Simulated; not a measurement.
## Geometry relaxation of GeH$_{4}$

System: GeH$_{4}$.
Method: RKS PBE0-D4/def2-TZVP.

Figures and captions count atoms from 1; the log counts them from 0 in places.

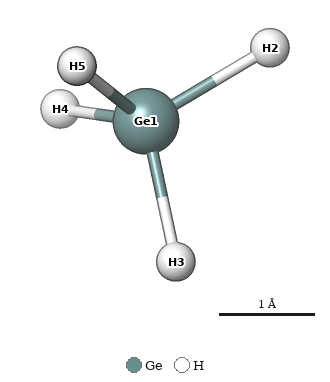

*The input geometry (ball-and-stick view, seen at a tilt; atoms are numbered from 1 in the order of the input). Sticks mark near contacts.*

Bond lengths as drawn: Ge–H 1.53 to 1.54 Å.

## Input
```yaml
crystal:
  periodic: [false, false, false]
  atoms:
    - {symbol: Ge, position_ang: [-0.062243, 0.246842, 1.653515]}
    - {symbol: H, position_ang: [-1.233307, -0.649860, 1.233589]}
    - {symbol: H, position_ang: [-0.162222, 1.598305, 0.934522]}
    - {symbol: H, position_ang: [1.266482, -0.431316, 1.298536]}
    - {symbol: H, position_ang: [-0.122200, 0.478389, 3.171883]}
basis:
  gaussian: {orbitals: def2-TZVP}
hamiltonian: {xc: pbe0, dispersion: d4}
relax: {f_tol: 0.005, max_steps: 200}
```

Launched with:
```bash
dft run in.yaml --threads 4 --pin off --events-out ev --progress --plain --max-ram 9574MiB
```

## What the program printed
```
Functional definition: PBE0
  name "PBE0"
  cite "Adamo & Barone, J. Chem. Phys. 110, 6158 (1999) doi:10.1063/1.478522"
  cite "Perdew, Burke & Ernzerhof, Phys. Rev. Lett. 77, 3865 (1996) doi:10.1103/PhysRevLett.77.3865"
  parent pbe
  parameter a = 0.25
  parameter kappa = 0.804
  parameter beta = 0.06672455060314922
  exchange = (1 - a)*pbe_x(kappa = kappa, mu = beta*pi^2/3) + a*exact_x
  correlation = pbe_c(beta = beta)
577 factors; their error is unknown
mean field evaluation 1: about -56575.1724 eV, gradient 1.6e1 eV
mean field evaluation 2: about -56575.3082 eV, gradient 1.4e1 eV
mean field evaluation 4: about -56575.4195 eV, gradient 3.0e-1 eV
mean field evaluation 8: about -56575.6933 eV, gradient 2.0e-4 eV
mean field -56575.69325760 eV, -2079.1183788346 hartree, gradient 6.9e-5 eV, S^2 0.000000; 0 other end points of the search recorded, 0 dependent functions left out
the calculation of the forces begins
reference -56575.69328124 eV, -2079.1183797035 hartree; 18, 18 occupied and 54, 54 virtual orbitals, 577 factors
relax step   1: F+E_penalty+E_count = -56575.72851297 eV  Δ(F+E_penalty+E_count) = +0.000e0 eV  max|allowed force component| = 9.334e-2 eV/Å  Δτ_max = 0.0000 Å  (19 SCF iters, accepted)
these checks for a lower state are left out or cut short: starts, cluster_reference, orbital_swaps, neighbouring_geometries, increment
577 factors; their error is unknown
mean field evaluation 16: about -56575.6935 eV, gradient 4.6e-5 eV
mean field -56575.69351386 eV, -2079.1183882521 hartree, gradient 4.6e-5 eV, S^2 0.000000; 0 other end points of the search recorded, 0 dependent functions left out
the calculation of the forces begins
reference -56575.69353750 eV, -2079.1183891209 hartree; 18, 18 occupied and 54, 54 virtual orbitals, 577 factors
relax step   2: F+E_penalty+E_count = -56575.72876921 eV  Δ(F+E_penalty+E_count) = -2.562e-4 eV  max|allowed force component| = 1.503e-2 eV/Å  Δτ_max = 0.0061 Å  (21 SCF iters, accepted)
these checks for a lower state are left out or cut short: starts, cluster_reference, orbital_swaps, neighbouring_geometries, increment
577 factors; their error is unknown
mean field -56575.69353590 eV, -2079.1183890619 hartree, gradient 1.8e-5 eV, S^2 0.000000; 0 other end points of the search recorded, 0 dependent functions left out
the calculation of the forces begins
reference -56575.69355954 eV, -2079.1183899307 hartree; 18, 18 occupied and 54, 54 virtual orbitals, 577 factors
relax step   3: F+E_penalty+E_count = -56575.72879128 eV  Δ(F+E_penalty+E_count) = -2.207e-5 eV  max|allowed force component| = 9.680e-4 eV/Å  Δτ_max = 0.0017 Å  (16 SCF iters, accepted)
577 factors; their error is unknown
mean field evaluation 32: about -56575.6935 eV, gradient 1.6e-5 eV
```

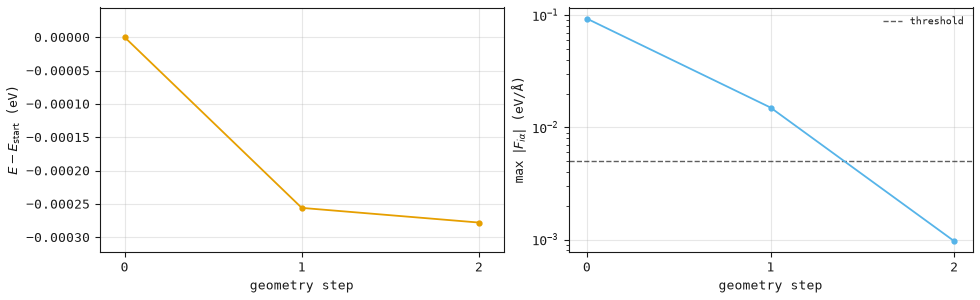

*Progress of the relaxation, step by step (the first geometry is step 0 here and step 1 in the log).*

After 2 geometry steps the energy has fallen by next to nothing (0.0 eV). Largest force component: 0.093 eV/Å at the start, 0.00097 eV/Å at the end. Ge1 moves most after the best rigid fit: 0.005 Å. By element the largest moves are Ge 0.005 Å, H 0.003 Å. (Atoms are counted from 1 in the order of the input.)

```
mean field -56575.69353590 eV, -2079.1183890619 hartree, gradient 1.8e-5 eV, S^2 0.000000; 1 other end points of the search recorded, 0 dependent functions left out
the calculation of the forces begins
reference -56575.69355954 eV, -2079.1183899307 hartree; 18, 18 occupied and 54, 54 virtual orbitals, 577 factors
Total energy: -56575.72881493 eV, -2079.1196855422 hartree
Atom 0 at    -0.062700     0.248478     1.658432 Å, force     0.000001    -0.000006    -0.000072 eV/Å
Atom 1 at    -1.230921    -0.649703     1.231147 Å, force    -0.000857    -0.000602    -0.000188 eV/Å
Atom 2 at    -0.161812     1.596414     0.932281 Å, force    -0.000079     0.000940    -0.000384 eV/Å
Atom 3 at     1.264149    -0.431320     1.295960 Å, force     0.000968    -0.000456    -0.000141 eV/Å
Atom 4 at    -0.122207     0.478491     3.174226 Å, force    -0.000033     0.000124     0.000786 eV/Å
Dipole moment:    -0.000002     0.000005     0.000020 e Å
```

## Trajectory as extended XYZ (Å, eV, eV/Å), 3 frames, from step=1 to step=3
```
5
Properties=species:S:1:pos:R:3:forces:R:3 step=1 energy=-56575.72851
Ge   -0.0622    0.2468    1.6535   -0.0084   0.0305   0.0933
H    -1.2333   -0.6499    1.2336    0.0000  -0.0087  -0.0191
H    -0.1622    1.5983    0.9345    0.0018  -0.0054  -0.0173
H     1.2665   -0.4313    1.2985    0.0043  -0.0084  -0.0194
H    -0.1222    0.4784    3.1719    0.0022  -0.0081  -0.0376
5
Properties=species:S:1:pos:R:3:forces:R:3 step=2 energy=-56575.72877
Ge   -0.0628    0.2488    1.6593   -0.0004   0.0016   0.0047
H    -1.2300   -0.6496    1.2303   -0.0059  -0.0020   0.0033
H    -0.1617    1.5958    0.9315   -0.0007   0.0037   0.0036
H     1.2632   -0.4313    1.2951    0.0066  -0.0016   0.0034
H    -0.1222    0.4787    3.1759    0.0004  -0.0017  -0.0150
5
Properties=species:S:1:pos:R:3:forces:R:3 step=3 energy=-56575.72879
Ge   -0.0627    0.2485    1.6584    0.0000   0.0000  -0.0001
H    -1.2309   -0.6497    1.2311   -0.0009  -0.0006  -0.0002
H    -0.1618    1.5964    0.9323   -0.0001   0.0009  -0.0004
H     1.2641   -0.4313    1.2960    0.0010  -0.0005  -0.0001
H    -0.1222    0.4785    3.1742    0.0000   0.0001   0.0008
```

## Summary

```tsv
quantity	value
outcome	converged
total energy	−56575.7288 eV
mean-field energy	−56575.6936 eV
dispersion energy	−0.0353 eV
SCF solution under orbital rotations	stable
largest force (length of the vector) at the end	0.001 eV/Å
dipole moment	0.00 D
hardware	4 threads of Arm Neoverse V2, 23 GiB of memory available, shared host
wall time	1.3 s (CPU time 3.9 s)
peak memory	0.45 GiB
```
